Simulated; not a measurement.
# AlGeH5 (singlet): inputs that go wrong at distance Al2–H7 = 1.588 Å

3 inputs are run for AlGeH5 (singlet) as typed; the log has to tell whether the result can be used and what must change.

The runs use an electronic-structure code, Gaussian basis; the settings change from run to run.

26 further runs of the same task are left out: 1 for a mislabelled method, 18 that didn't finish, 7 set aside as unsound or not needed.

**1. The system**

The geometry derives from a PBE0/def2-TZVP stationary point (not a proven minimum). One bond is set to the value named and the two fragments are kept rigid. No spin-orbit coupling is included. The filled d shell of Ge may be among the frozen orbitals whatever the setting's name suggests; the logs give the count.

7 atoms, charge 0, spin multiplicity 1.

Atoms are counted from 1 here; the program's logs count them from 0.

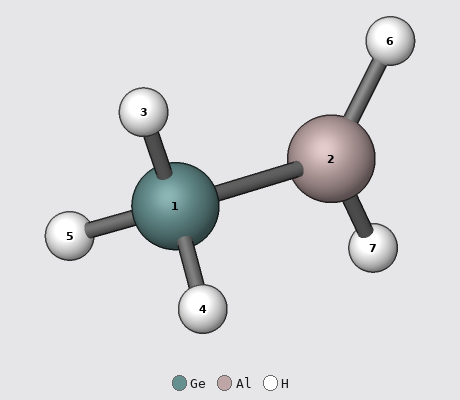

The geometry (germanium teal, aluminium light grey, hydrogen white); atoms are numbered from 1 in the order of the file.

**2. Input 1**

Contents of in.yaml:

```yaml
crystal:
  periodic: [false, false, false]
  atoms:
    - {symbol: Ge, position_ang: [0.000000, 0.000899, 0.685381]}
    - {symbol: Al, position_ang: [0.000000, 0.001025, -1.793332]}
    - {symbol: H, position_ang: [0.000000, 1.409025, 1.310315]}
    - {symbol: H, position_ang: [1.232737, -0.738751, 1.246452]}
    - {symbol: H, position_ang: [-1.232737, -0.738751, 1.246452]}
    - {symbol: H, position_ang: [0.000000, 1.358175, -2.617361]}
    - {symbol: H, position_ang: [0.000000, -1.381914, -2.574090]}
basis:
  gaussian: {orbitals: "6-31G*"}
correlation: {active_space: {window: {electrons: 2, orbitals: 2}, states: [{multiplicity: 1, irrep: T2g, weights: [1]}]}}
```

On the command line:

```console
$ dft run in.yaml --threads 1 --pin off --events-out ev --progress --plain --max-ram 2393MiB
```

The program printed:

```text
Functional definition: HF
  name "HF"
  cite "Fock, Z. Phys. 61, 126 (1930) doi:10.1007/BF01340294"
  parent pbe
  exchange = exact_x
  correlation = 0
the irreps are read with x along [-0.000, 1.000, 0.000], y along [0.000, 0.000, -1.000] and z along [-1.000, -0.000, -0.000] of the geometry given
1156 factors; integrals over basis functions are off by at most 1.8e-7 eV
mean field evaluation 1: about -63125.9437 eV, gradient 1.1e1 eV
mean field evaluation 2: about -63125.9698 eV, gradient 1.1e1 eV
mean field evaluation 4: about -63126.7158 eV, gradient 1.0e0 eV
mean field evaluation 8: about -63126.7175 eV, gradient 9.8e-4 eV
mean field -63126.71747613 eV, -2319.8640784219 hartree, gradient 5.7e-6 eV, S^2 0.000000; 0 other end points of the search recorded, 0 dependent functions left out
reference -63126.71747613 eV, -2319.8640784219 hartree; 25, 25 occupied and 39, 39 virtual orbitals, 1156 factors
Error: the irrep T2g is not accepted for these orbitals, which take A', A'', or 1 to 2
```

It took 1.1 s on 1 thread of Arm Neoverse V2, shared host.

Diagnosis: The run stopped with an error. The symmetry label isn't in the molecule's group. Cure: name an irrep that the log lists.

**3. Input 2**

Contents of in.yaml:

```yaml
crystal:
  periodic: [false, false, false]
  atoms:
    - {symbol: Ge, position_ang: [0.000000, 0.000899, 0.685381]}
    - {symbol: Al, position_ang: [0.000000, 0.001025, -1.793332]}
    - {symbol: H, position_ang: [0.000000, 1.409025, 1.310315]}
    - {symbol: H, position_ang: [1.232737, -0.738751, 1.246452]}
    - {symbol: H, position_ang: [-1.232737, -0.738751, 1.246452]}
    - {symbol: H, position_ang: [0.000000, 1.358175, -2.617361]}
    - {symbol: H, position_ang: [0.000000, -1.381914, -2.574090]}
basis:
  gaussian: {orbitals: cc-pVDZ}
magnetization: {spin_polarized: true, initial_magnetization: 0}
correlation: {method: bccd_t, electrons: outside_noble_gas}
accuracy: high
nroots: 3
```

The command is unchanged.

The program printed:

```text
Error: YAML parse error: error: line 16 column 1: unknown field `nroots`, expected one of crystal, accuracy, basis, kpoints, hamiltonian, magnetization, projection, total_charge, correlation, batch, efield, external_charges, scf, relax, neb, saddle, md, ramp, phonons, dielectric, real_time, elastic, magnetic_configurations, gw, evaluate, workflow, output, checkpoint, execution
  --> <input>:16:1
   |
14 | correlation: {method: bccd_t, electrons: outside_noble_gas}
15 | accuracy: high
16 | nroots: 3
   | ^ unknown field `nroots`, expected one of crystal, accuracy, basis, kpoints, hamiltonian, magnetization, projection, total_charge, correlation, batch, efield, external_charges, scf, relax, neb, saddle, md, ramp, phonons, dielectric, real_time, elastic, magnetic_configurations, gw, evaluate, workflow, output, checkpoint, execution
```

Run time: 0.51 s. Hardware: 1 thread of Arm Neoverse V2, shared host.

What is wrong: The run was refused. The input holds a key that the program doesn't read here. Cure: remove it or spell it as the reference does.

**4. Input 3**

Contents of in.yaml:

```yaml
crystal:
  periodic: [false, false, false]
  atoms:
    - {symbol: Ge, position_ang: [0.000000, 0.000899, 0.685381]}
    - {symbol: Al, position_ang: [0.000000, 0.001025, -1.793332]}
    - {symbol: H, position_ang: [0.000000, 1.409025, 1.310315]}
    - {symbol: H, position_ang: [1.232737, -0.738751, 1.246452]}
    - {symbol: H, position_ang: [-1.232737, -0.738751, 1.246452]}
    - {symbol: H, position_ang: [0.000000, 1.358175, -2.617361]}
    - {symbol: H, position_ang: [0.000000, -1.381914, -2.574090]}
basis:
  gaussian: {orbitals: cc-pVDZ}
correlation: {method: sc_nevpt2, electrons: outside_noble_gas, active_space: {window: {electrons: 2, orbitals: 2}, states: [{multiplicity: 1, weights: [1, 1]}], root: 2}}
```

Launched as before.

The program printed:

```text
Error: the active space averages no state 2, counted from zero
```

Run time: 0.03 s. Hardware: 1 thread of Arm Neoverse V2, shared host.

What is wrong: The run was refused. The root asked for lies beyond the states averaged. Fix: average more states or name a lower root.

**5. Summary**

| input | level | ended | cause | time |
| --- | --- | --- | --- | --- |
| 1 | CASSCF(2,2)/6-31G* | stopped by an error | the symmetry label isn't in the molecule's group | 1.1 s |
| 2 | BCCD(T) on UHF/cc-pVDZ | refused | the input holds a key that the program doesn't read here | 0.51 s |
| 3 | NEVPT2(2,2)/cc-pVDZ | refused | the root asked for lies beyond the states averaged | 0.03 s |

1 stopped by an error, 2 refused.
